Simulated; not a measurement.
## GaN (P6_3mc): zone-centre modes under pressure

Aim: how do the optical modes of GaN (P6_3mc) move with volume?

Program: an electronic-structure code. Level of theory: DFT PBE, scalar-relativistic, plane waves, PAW; PAW set soft_1. Results are calculated unless marked as measured.

The database entry behind the starting cell differs from later determinations by our own check (about 0.3 % short, ideal inner coordinate), so it need not match the best structure at ambient conditions.

**1. The starting structure**

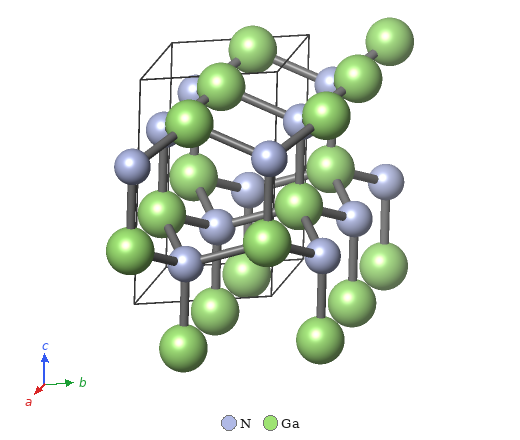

The cell as given, slightly off an axis (nitrogen light blue, gallium green). 3×2×1 cells are drawn. Some periodic images of atoms are drawn too.

**2. Relaxation**

The cell and atoms are relaxed, since residual forces and stress would shift the frequencies.

input.yaml

```yaml
crystal:
  lattice:
    - [3.18, 0.0, 0.0]
    - [-1.59, 2.753960784, 0.0]
    - [0.0, 0.0, 5.166]
  atoms:
    - { symbol: "N", position: [0.33333333, 0.66666667, 0.375] }
    - { symbol: "N", position: [0.66666667, 0.33333333, 0.875] }
    - { symbol: Ga, position: [0.33333333, 0.66666667, 0.0] }
    - { symbol: Ga, position: [0.66666667, 0.33333333, 0.5] }
kpoints:
  mp_grid: { grid: [12, 12, 6] }
hamiltonian:
  xc: pbe
  pseudopotentials: { kind: paw, paw: { folder: soft_1 } }
scf:
  occupations: { method: gaussian, width: 0.02 }
output:
  forces: true
  stress: true
  eigenvalues: true
relax:
  adjacent_minimum: "off"
  f_tol: 0.005
  max_steps: 80
  cell: { stress_tol: 0.05 }
```

Run with:

```
$ dft run input.yaml --threads 4 --pin off --max-ram 16384MiB --backend cpu --events-out ev --progress --plain --runs-dir out
```

Numbers of over 12 decimals in the logs are rounded to 6 here.

The log of the run:

```text
Engine: dft, aarch64-unknown-linux-gnu
Pseudopotentials: kind: paw
Pseudopotential: N, paw, valence charge 5, recommended cutoff 420 eV (normal), soft_1/N.paw
Pseudopotential: Ga, paw, valence charge 13, recommended cutoff 420 eV (normal), soft_1/Ga.paw
Functional definition: PBE
  parameter kappa = 0.804
  parameter beta = 0.066725
  exchange = pbe_x(kappa = kappa, mu = beta*pi^2/3)
  correlation = pbe_c(beta = beta)
Crystal: 4 atoms, lattice volume = 45.242 Å³
Basis set: ecut = 420 eV, 881 PW (Γ), exchange–correlation on 48×48×72 points (8 copies of the dense FFT grid, shifted against one another)
Bands: 22, of which v1, the nominal top of the filled ones, is band 18 counted from 1 (17 counted from 0)
Symmetry: 12 space group operations
Space group: P63mc (ITA 186), of the structure as read, at distance tolerance 3.6e-5 Å
k-points: 76 of 864 (time reversal used)
Non-local potential: N, projectors of the file, l = 0: 2, l = 1: 2, l = 2: 1
Non-local potential: Ga, projectors of the file, l = 0: 2, l = 1: 2, l = 2: 3, l = 3: 1
PAW form: soft (Blöchl's): semilocal exchange-correlation on the pseudo side does not see the compensation charge
PAW one-centre angular grid: N, 110 points (default); XC on 64 Gauss nodes
PAW one-centre angular grid: Ga, 590 points (default); XC on 64 Gauss nodes
Initial density: superposition of atomic densities (chi_scale 0.1, normalization cell, long waves kept (reshape's long-wave potential 0.00 eV rms))
Initial wavefunctions: pseudopotential atomic-orbital guess
Functional: x = pbe(κ = 0.804, μ = 0.219515), c = pbe(β = 0.066725)
SCF iter   1: F=—  HF=-8337.216150 eV  |F-HF|=—  |Δ(HF+E_count)|=         —  Δρ=1.14e-1  dr2=5.17e0  ethr=3.10e-3  ⟨swp⟩=4.7  Hψ=6754  notcnv=0
preconditioner: auto → Resta (q_TF=auto, 2.626 Å⁻¹)  ε∞=4.8  [insulator: Δε(μ)=2.796 eV  Ē_g=16.928 eV  σ=0.020 eV  W_gap=1.00  n_scr=22 (ndim 8)  ℏωp=33.1 eV  f_vac=0.000  D(μ)=0.00/eV (n_scr^D=0)  ε∞_Penn≈4.8]
SCF iter   2: F=—  HF=-8335.904249 eV  |F-HF|=—  |Δ(HF+E_count)|=    1.31e0  Δρ=4.71e-2  dr2=5.42e-1  ethr=3.10e-3  ⟨swp⟩=2.1  Hψ=3958  notcnv=0
SCF iter   3: F=—  HF=-8335.818773 eV  |F-HF|=—  |Δ(HF+E_count)|=   8.55e-2  Δρ=1.85e-2  dr2=1.11e-1  ethr=1.51e-3  ⟨swp⟩=2.0  Hψ=1998  notcnv=0
SCF iter   4: F=—  HF=-8335.806038 eV  |F-HF|=—  |Δ(HF+E_count)|=   1.27e-2  Δρ=3.31e-3  dr2=6.01e-3  ethr=3.10e-4  ⟨swp⟩=3.0  Hψ=3338  notcnv=0
SCF iter   5: F=—  HF=-8335.804447 eV  |F-HF|=—  |Δ(HF+E_count)|=   1.59e-3  Δρ=2.81e-3  dr2=2.11e-3  ethr=1.67e-5  ⟨swp⟩=2.0  Hψ=3330  notcnv=0
SCF iter   6: F=—  HF=-8335.805901 eV  |F-HF|=—  |Δ(HF+E_count)|=   1.45e-3  Δρ=7.03e-4  dr2=1.79e-4  ethr=5.87e-6  ⟨swp⟩=2.9  Hψ=3343  notcnv=0
SCF iter   7: F=—  HF=-8335.806055 eV  |F-HF|=—  |Δ(HF+E_count)|=   1.54e-4  Δρ=1.13e-4  dr2=6.74e-6  ethr=4.97e-7  ⟨swp⟩=2.0  Hψ=3081  notcnv=0
SCF iter   8: F=—  HF=-8335.806053 eV  |F-HF|=—  |Δ(HF+E_count)|=   2.42e-6  Δρ=1.70e-5  dr2=1.06e-7  ethr=1.87e-8  ⟨swp⟩=2.0  Hψ=3040  notcnv=0
SCF iter   9: F=-8335.806053 eV  HF=-8335.806053 eV  |F-HF|=2.64e-9  |Δ(HF+E_count)|=   1.55e-7  Δρ=2.44e-6  dr2=2.84e-9  ethr=2.78e-10  ⟨swp⟩=5.0  Hψ=7310  notcnv=0
SCF 1 converged in 9 iterations: F = -8335.806053 eV  dr2 = 2.84e-9
  greatest PAW one-centre occupation: 0.995 electrons in one spin orbital (limit 2), on the Ga atom at site 2 (counted from 0), in its partial waves of l = 2
relax step   1: F+E_penalty+E_count = -8335.80605271 eV  Δ(F+E_penalty+E_count) = +0.000e0 eV  max|allowed force component| = 1.366e-1 eV/Å  Δτ_max = 0.0000 Å  P = +7.326 GPa  Ω = 45.242 Å³  (9 SCF iters, dr2 threshold 1.00e-7 eV, accepted)
Crystal: 4 atoms, lattice volume = 46.272 Å³
Basis set: ecut = 420 eV, 917 PW (Γ), exchange–correlation on 48×48×72 points (8 copies of the dense FFT grid, shifted against one another)
Initial density: handed on by an earlier stage of this run
Initial wavefunctions: those handed on with the density
iter 1 solved again at ethr=2.73e-5 eV; its pass at ethr=3.10e-3 eV (dr2=9.83e-3 eV) is discarded
SCF iter   1: F=—  HF=-8335.840039 eV  |F-HF|=—  |Δ(HF+E_count)|=         —  Δρ=4.47e-3  dr2=9.93e-3  ethr=2.73e-5  ⟨swp⟩=1.9  Hψ=8797  notcnv=0
preconditioner: auto → Resta (q_TF=auto, 2.617 Å⁻¹)  ε∞=4.9  [insulator: Δε(μ)=1.780 eV  Ē_g=16.481 eV  σ=0.020 eV  W_gap=1.00  n_scr=22 (ndim 8)  ℏωp=32.8 eV  f_vac=0.012  D(μ)=0.00/eV (n_scr^D=0)  ε∞_Penn≈4.9]
SCF iter   2: F=—  HF=-8335.837469 eV  |F-HF|=—  |Δ(HF+E_count)|=   2.57e-3  Δρ=1.01e-3  dr2=4.91e-4  ethr=2.73e-5  ⟨swp⟩=2.0  Hψ=2428  notcnv=0
SCF iter   3: F=—  HF=-8335.837494 eV  |F-HF|=—  |Δ(HF+E_count)|=   2.54e-5  Δρ=5.69e-4  dr2=1.45e-4  ethr=1.36e-6  ⟨swp⟩=1.2  Hψ=2013  notcnv=0
SCF iter   4: F=—  HF=-8335.837538 eV  |F-HF|=—  |Δ(HF+E_count)|=   4.39e-5  Δρ=8.64e-5  dr2=3.73e-6  ethr=4.02e-7  ⟨swp⟩=3.0  Hψ=3214  notcnv=0
SCF iter   5: F=—  HF=-8335.837541 eV  |F-HF|=—  |Δ(HF+E_count)|=   2.94e-6  Δρ=8.10e-5  dr2=1.58e-6  ethr=1.11e-9  ⟨swp⟩=6.6  Hψ=8406  notcnv=0
SCF iter   6: F=-8335.837541 eV  HF=-8335.837541 eV  |F-HF|=2.21e-8  |Δ(HF+E_count)|=   4.15e-7  Δρ=3.03e-5  dr2=2.51e-7  ethr=1.11e-9  ⟨swp⟩=3.0  Hψ=7279  notcnv=0
SCF 2 converged in 6 iterations: F = -8335.837541 eV  dr2 = 2.51e-7
  greatest PAW one-centre occupation: 0.995 electrons in one spin orbital (limit 2), on the Ga atom at site 3 (counted from 0), in its partial waves of l = 2
relax step   2: F+E_penalty+E_count = -8335.83754133 eV  Δ(F+E_penalty+E_count) = -3.149e-2 eV  max|allowed force component| = 9.797e-2 eV/Å  Δτ_max = 0.0003 Å  P = +2.882 GPa  Ω = 46.272 Å³  energy of the carried Pulay correction = -1.916e-3 eV  (6 SCF iters, dr2 threshold 4.00e-7 eV, accepted)
Crystal: 4 atoms, lattice volume = 46.975 Å³
Basis set: ecut = 420 eV, 941 PW (Γ), exchange–correlation on 48×48×72 points (8 copies of the dense FFT grid, shifted against one another)
iter 1 solved again at ethr=1.20e-5 eV; its pass at ethr=3.10e-3 eV (dr2=4.31e-3 eV) is discarded
SCF iter   1: F=—  HF=-8335.844504 eV  |F-HF|=—  |Δ(HF+E_count)|=         —  Δρ=2.95e-3  dr2=4.31e-3  ethr=1.20e-5  ⟨swp⟩=2.0  Hψ=9110  notcnv=0
preconditioner: auto → Resta (q_TF=auto, 2.610 Å⁻¹)  ε∞=4.9  [insulator: Δε(μ)=1.696 eV  Ē_g=16.381 eV  σ=0.020 eV  W_gap=1.00  n_scr=22 (ndim 8)  ℏωp=32.5 eV  f_vac=0.013  D(μ)=0.00/eV (n_scr^D=0)  ε∞_Penn≈4.9]
SCF iter   2: F=—  HF=-8335.843402 eV  |F-HF|=—  |Δ(HF+E_count)|=   1.10e-3  Δρ=7.27e-4  dr2=2.30e-4  ethr=1.20e-5  ⟨swp⟩=2.0  Hψ=2426  notcnv=0
SCF iter   3: F=—  HF=-8335.843420 eV  |F-HF|=—  |Δ(HF+E_count)|=   1.75e-5  Δρ=3.92e-4  dr2=6.94e-5  ethr=6.38e-7  ⟨swp⟩=1.2  Hψ=1880  notcnv=0
SCF iter   4: F=—  HF=-8335.843440 eV  |F-HF|=—  |Δ(HF+E_count)|=   2.02e-5  Δρ=7.03e-5  dr2=2.03e-6  ethr=1.93e-7  ⟨swp⟩=3.0  Hψ=3218  notcnv=0
SCF iter   5: F=—  HF=-8335.843443 eV  |F-HF|=—  |Δ(HF+E_count)|=   2.66e-6  Δρ=3.79e-5  dr2=3.80e-7  ethr=1.11e-9  ⟨swp⟩=6.0  Hψ=7813  notcnv=0
SCF iter   6: F=-8335.843442 eV  HF=-8335.843442 eV  |F-HF|=1.64e-8  |Δ(HF+E_count)|=   1.85e-7  Δρ=9.78e-6  dr2=3.02e-8  ethr=1.06e-9  ⟨swp⟩=5.0  Hψ=7307  notcnv=0
SCF 3 converged in 6 iterations: F = -8335.843442 eV  dr2 = 3.02e-8
relax step   3: F+E_penalty+E_count = -8335.84344249 eV  Δ(F+E_penalty+E_count) = -5.901e-3 eV  max|allowed force component| = 4.556e-2 eV/Å  Δτ_max = 0.0024 Å  P = +0.136 GPa  Ω = 46.975 Å³  energy of the carried Pulay correction = -3.199e-3 eV  (6 SCF iters, dr2 threshold 4.00e-7 eV, accepted)
[...]
relax step   4: F+E_penalty+E_count = -8335.84359358 eV  Δ(F+E_penalty+E_count) = -1.511e-4 eV  max|allowed force component| = 7.416e-3 eV/Å  Δτ_max = 0.0022 Å  P = +0.025 GPa  Ω = 47.006 Å³  energy of the carried Pulay correction = -3.254e-3 eV  (4 SCF iters, dr2 threshold 4.00e-7 eV, accepted)
[...]
relax step   5: F+E_penalty+E_count = -8335.84358769 eV  Δ(F+E_penalty+E_count) = +5.894e-6 eV  max|allowed force component| = 1.730e-4 eV/Å  Δτ_max = 0.0003 Å  P = +0.001 GPa  Ω = 47.012 Å³  energy of the carried Pulay correction = -3.266e-3 eV  (4 SCF iters, dr2 threshold 6.69e-9 eV, accepted)
[...]
relax step   6: F+E_penalty+E_count = -8335.84750666 eV  Δ(F+E_penalty+E_count) = -3.919e-3 eV  max|allowed force component| = 2.194e-4 eV/Å  Δτ_max = 0.0000 Å  P = +0.115 GPa  Ω = 47.012 Å³  stress off target by 1.25e-1 GPa  SCF on the basis re-selected at this cell (its energy is not comparable with the rows above)  (7 SCF iters)
[...]
relax step   7: F+E_penalty+E_count = -8335.84746213 eV  Δ(F+E_penalty+E_count) = +4.453e-5 eV  max|allowed force component| = 5.710e-5 eV/Å  Δτ_max = 0.0000 Å  P = -0.000 GPa  Ω = 47.043 Å³  energy of the carried Pulay correction = -5.581e-5 eV  (4 SCF iters, dr2 threshold 3.89e-8 eV, accepted)
iter 1 solved again at ethr=2.16e-8 eV; its pass at ethr=3.10e-3 eV (dr2=7.77e-6 eV) is discarded
SCF iter   1: F=—  HF=-8335.847513 eV  |F-HF|=—  |Δ(HF+E_count)|=         —  Δρ=5.03e-6  dr2=4.14e-9  ethr=2.16e-8  ⟨swp⟩=3.0  Hψ=12197  notcnv=0
SCF iter   2: F=—  HF=-8335.847522 eV  |F-HF|=—  |Δ(HF+E_count)|=   9.59e-6  Δρ=3.41e-6  dr2=2.41e-9  ethr=1.15e-11  ⟨swp⟩=2.0  Hψ=3040  notcnv=0
SCF iter   3: F=—  HF=-8335.847522 eV  |F-HF|=—  |Δ(HF+E_count)|=   6.39e-9  Δρ=8.78e-7  dr2=3.19e-10  ethr=6.71e-12  ⟨swp⟩=2.3  Hψ=3041  notcnv=0
SCF iter   4: F=—  HF=-8335.847522 eV  |F-HF|=—  |Δ(HF+E_count)|=  3.06e-10  Δρ=3.39e-7  dr2=4.67e-11  ethr=1.00e-12  ⟨swp⟩=2.0  Hψ=3040  notcnv=0
SCF iter   5: F=-8335.847522 eV  HF=-8335.847522 eV  |F-HF|=1.82e-12  |Δ(HF+E_count)|=  1.09e-10  Δρ=1.53e-7  dr2=1.06e-11  ethr=1.00e-12  ⟨swp⟩=4.0  Hψ=5983  notcnv=0
SCF 8 converged in 5 iterations: F = -8335.847522 eV  dr2 = 1.06e-11
relax step   8: F+E_penalty+E_count = -8335.84752247 eV  Δ(F+E_penalty+E_count) = -6.033e-5 eV  max|allowed force component| = 5.672e-5 eV/Å  Δτ_max = 0.0000 Å  P = +0.000 GPa  Ω = 47.043 Å³  stress off target by 4.05e-3 GPa  SCF on the basis re-selected at this cell (its energy is not comparable with the rows above)  (5 SCF iters)
basis re-selected at this cell: Δ(F+E_penalty+E_count) = -6.033e-5 eV, ΔP = +0.001 GPa vs the last step (what re-selecting the basis moved, of the pressure what is left beyond the Pulay correction that the steps carried, after the strain that the cell walked since its last selection, with what the two solves' SCF thresholds leave and, on support functions, any second-order correction that the steps lacked; it is no m [...]
SCF converged after 5 iterations
Free energy (F): -8335.847522 eV
Harris-Foulkes:  -8335.847522 eV  (|F-HF|=1.82e-12)
Internal energy: -8335.847522 eV  (E = F + TS)
E sigma→0 (E₀):  -8335.847522 eV
Fermi energy:    10.102124 eV
--- Per-component energies (eV) ---
  E_band       = -24.511183
  E_kinetic    = 479.581261
  E_local      = -2878.932447  (includes V_loc(G=0)·N_el)
  E_nonlocal   = -109.532456
  E_hartree    = 1808.702655
  E_xc         = -243.920760
  E_vxc        = -260.927577  (∫ρ·V_xc dr)
  E_paw        = -4249.071599  (= ΣΔE_a)
  E_vpaw       = -872.107087  (= ΣTr[D̂ρ^β])
  E_aug_tail   = 0.001625  (compensation charges beyond the density's cutoff)
  E_ewald      = -3142.675801
  E_smearing   = -0.000000  (= −TS)
  E_closure    = 0.000000  (closes the sum)
  Σ components = -8335.847522   (vs F -8335.847522, Δ=0.00e0)
--- Forces (eV/Å), atoms counted from 1 ---
  atom   1  N      0.00000000     0.00000000    -0.00005735
  atom   2  N     -0.00000000    -0.00000000    -0.00005735
  atom   3  Ga    -0.00000000    -0.00000000     0.00005608
  atom   4  Ga    -0.00000000     0.00000000     0.00005608
  max |Σ_I F_I| component: 2.54e-6 eV/Å
--- Stress (GPa, compression-positive) ---
       -0.001311       0.000000      -0.000000
        0.000000      -0.001311       0.000000
       -0.000000       0.000000       0.004046
  P = ⅓ Tr σ = 0.0005 GPa (0.005 kbar)
--- Band table (eV; the first three rows and the last of 76) ---
  k-point 0: bands = [... 14 lower, 8.2519, 9.2104, 9.2468, 9.2468, 10.9573, 13.3125, 18.2693, 18.9877]
  k-point 1: bands = [... 14 lower, 8.3154, 8.3836, 9.1772, 9.1772, 11.6633, 13.3668, 18.0787, 19.0217]
  k-point 2: bands = [... 14 lower, 8.4911, 8.4911, 8.9888, 8.9888, 12.6578, 13.4537, 17.6857, 18.1182]
  k-point 75: bands = [... 14 lower, 5.2131, 5.2131, 7.8283, 7.8283, 15.4735, 15.4735, 16.4960, 16.4960]
--- Relaxed structure (6 steps of the walk, 6 accepted, 2 SCFs on fresh bases) ---
  F+E_penalty+E_count = -8335.84752247 eV   max|allowed force component| = 5.672e-5 eV/Å   (the final SCF, on the basis selected at the relaxed cell)
  cell:  # Å, volume = 47.0434 Å³
    - [3.218653, -7.15218965635973e-19, 1.1133420936040563e-17]
    - [-1.609326, 2.787435, -5.566710468020282e-18]
    - [1.8086557407530183e-17, 0, 5.243488]
  atoms:
    - { symbol: N, position: [0.333333, 0.666667, 0.375866] }
    - { symbol: N, position: [0.666667, 0.333333, 0.875866] }
    - { symbol: Ga, position: [0.333333, 0.666667, -0.000865924] }
    - { symbol: Ga, position: [0.666667, 0.333333, 0.499134] }
```

Wall time 15 s (4 threads of Arm Neoverse V2, shared host); peak memory 0.43 GiB.

The steps of the relaxation:

| step | energy less that of the first step (eV) | largest force component (eV/Å) | pressure (GPa) | volume (Å³) |
| --- | --- | --- | --- | --- |
| 1 | 0.0000 | 0.1366 | 7.33 | 45.24 |
| 2 | -0.0315 | 0.0980 | 2.88 | 46.27 |
| 3 | -0.0374 | 0.0456 | 0.14 | 46.98 |
| 4 | -0.0375 | 0.0074 | 0.02 | 47.01 |
| 5 | -0.0375 | 0.0002 | 0.00 | 47.01 |
| 6* | -0.0415 | 0.0002 | 0.12 | 47.01 |
| 7 | -0.0414 | 0.0001 | 0.00 | 47.04 |
| 8* | -0.0415 | 0.0001 | 0.00 | 47.04 |

Relaxation steps marked * repeat the geometry before them on a plane-wave basis chosen anew for their cell, so energy and pressure can jump there.

The run keeps the 12 symmetry operations that it works with, so distortions that break them were not tested.

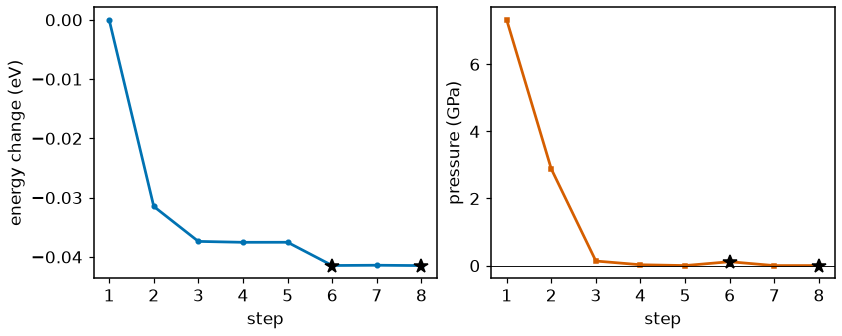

Energy and pressure along the relaxation. Stars mark steps on a basis chosen anew.

| conventional cell, symmetrised | before | after | change |
| --- | --- | --- | --- |
| a (Å) | 3.180 | 3.219 | +1.2 % |
| b (Å) | 3.180 | 3.219 | +1.2 % |
| c (Å) | 5.166 | 5.243 | +1.5 % |
| volume (Å³/atom) | 11.31 | 11.76 | +4.0 % |

Final coordinates:

```cif
data_structure
_symmetry_space_group_name_H-M 'P 1'
_symmetry_Int_Tables_number 1
_cell_length_a 3.2187
_cell_length_b 3.2187
_cell_length_c 5.2435
_cell_angle_alpha 90.000
_cell_angle_beta 90.000
_cell_angle_gamma 120.000
_cell_volume 47.04
loop_
_atom_site_label
_atom_site_type_symbol
_atom_site_fract_x
_atom_site_fract_y
_atom_site_fract_z
_atom_site_occupancy
N1 N 0.33333 0.66667 0.37587 1
N2 N 0.66667 0.33333 0.87587 1
Ga3 Ga 0.33333 0.66667 0.99913 1
Ga4 Ga 0.66667 0.33333 0.49913 1
```

Numbers from this step:

```yaml
pressure: 4.75e-4 GPa
gap_on_the_k_mesh: 1.710 eV
volume_per_atom: 11.76 Å³
```

In this step the volume went from 11.31 to 11.76 Å³/atom.

**3. Tight relaxation**

A first tight relaxation and response on 12×12×6 k points, not shown, drew a warning on the mesh, so the tight relaxation is repeated on 18×18×8 points.

input.yaml

```yaml
crystal:
  lattice:
    - [3.2186527184, 0.0, 0.0]
    - [-1.6093263592, 2.7874350201, 0.0]
    - [0.0, 0.0, 5.2434880868]
  atoms:
    - { symbol: "N", position: [0.3333333333, 0.6666666667, 0.3758659244] }
    - { symbol: "N", position: [0.6666666667, 0.3333333333, 0.8758659244] }
    - { symbol: Ga, position: [0.3333333333, 0.6666666667, -0.0008659244] }
    - { symbol: Ga, position: [0.6666666667, 0.3333333333, 0.4991340756] }
kpoints:
  mp_grid: { grid: [18, 18, 8] }
hamiltonian:
  xc: pbe
  pseudopotentials: { kind: paw, paw: { folder: soft_1 } }
scf:
  occupations: { method: fixed }
output:
  forces: true
  stress: true
  eigenvalues: true
relax:
  adjacent_minimum: "off"
  f_tol: 0.001
  max_steps: 60
  cell: { stress_tol: 0.01 }
```

The log of the run:

```text
[...]
Crystal: 4 atoms, lattice volume = 47.043 Å³
Basis set: ecut = 420 eV, 941 PW (Γ), exchange–correlation on 48×48×72 points (8 copies of the dense FFT grid, shifted against one another)
Bands: 22, of which v1, the nominal top of the filled ones, is band 18 counted from 1 (17 counted from 0)
Symmetry: 12 space group operations
[...]
k-points: 185 of 2592 (time reversal used)
[...]
--- Relaxed structure (1 steps of the walk, 1 accepted, 1 SCFs on fresh bases) ---
[...]
cell:  # Å, volume = 47.0434 Å³
    - [3.218653, 0.0, 0.0]
    - [-1.609326, 2.787435, 0.0]
    - [0.0, 0.0, 5.2434880868]
  atoms:
    - { symbol: N, position: [0.333333, 0.666667, 0.3758659244] }
    - { symbol: N, position: [0.666667, 0.333333, 0.875866] }
    - { symbol: Ga, position: [0.333333, 0.666667, -0.000865924] }
    - { symbol: Ga, position: [0.666667, 0.333333, 0.499134] }
[key lines of the parts left out:]
SCF converged after 6 iterations
Free energy (F): -8335.847530 eV
Fermi energy:    9.246793 eV
P = ⅓ Tr σ = 0.0019 GPa (0.019 kbar)
```

Wall time 9.5 s (4 threads); peak memory 0.51 GiB; 37 s of CPU time.

Little changed from the start: no atom moved by 0.005 Å and no cell edge by 0.1 %.

This step gave:

| Property | Result |
| --- | --- |
| pressure | 0.001903 GPa |

The largest force component left is 0.013 meV/Å and the pressure is 0.002 GPa, within the tolerances set. The cell now holds 11.76 Å³/atom.

(Part 1 of 3 ends here.)

[Logs are printed without paths, hosts, clocks, repeated set-up lines and the standing remarks that a program may print on its own settings, such as how far it seeks lower states.]

[Hosts, paths, dates, database ids (printed as entryN), source tags and the programs' standing remarks are cut or masked in the printed files.]
